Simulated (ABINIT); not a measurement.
# Electron bands of MgF₂

Sellaite (MgF₂) in the tetragonal space group P4₂/mnm, with a = 4.625 Å and c = 3.052 Å. The plot shows bands computed with PBE in ABINIT (a plane-wave cutoff of 1034 eV). Dots are the computed points. Zero is the top of the valence band.

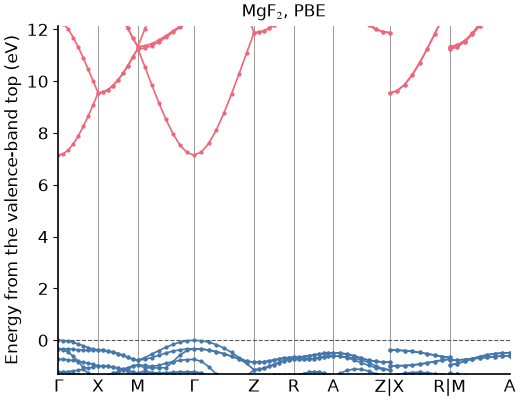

Both band edges lie at Γ on this path. The smallest gap on the path, 7.15 eV, is a vertical one to within 0.01 eV. Gaps from PBE tend to fall short of measured ones, often by a third or more.

Measured cost of this study's runs, whether or not they are used above (ABINIT, PBE, MgF2, 6 atoms, cutoff 38 Ha), all on 4 MPI ranks of Arm Neoverse N1, shared host:

| run | k-mesh | wall time |
| --- | --- | --- |
| SCF | 4×4×6 | 62 s |
| bands | – | 84 s |

Each time is that of one step. Some steps read the files of earlier runs, which need not all be listed here.
